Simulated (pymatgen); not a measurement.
# Which form of FeSO₄F?

FeSO₄F is shown here in two structures: monoclinic C2/c with a = 7.393 Å, b = 7.240 Å, c = 7.433 Å and β = 119.5°, and triclinic P1̄ with a = 5.159 Å, b = 5.199 Å, c = 7.399 Å, α = 69.8°, β = 69.7° and γ = 88.4°; both cells were computed by DFT. Both are simulations from the crystal structure: Co Kα radiation (1.7903 Å), from 5° to 45°, kinematic theory, the atoms at rest. Lines under 1 % of the strongest are left out.

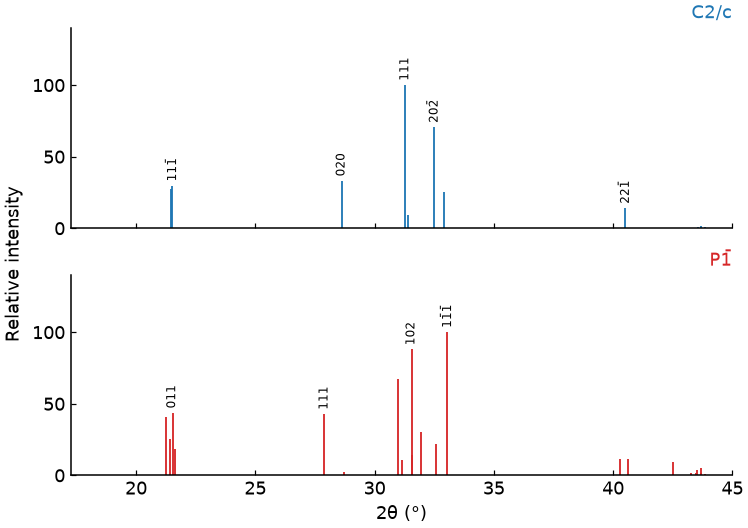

A line at 27.90° (43 %) points to P1̄: C2/c has none within 0.6° of it. Both take about 12.4 Å³ an atom, so the density would hardly tell them apart. The simulation doesn't tell which of the two is stable.

Wall times of the underlying runs (pymatgen, X-ray powder pattern, FeSO4F): 2 runs, 1.7 s each, on 1 thread of AMD EPYC 9R45 (Zen 5), shared host.
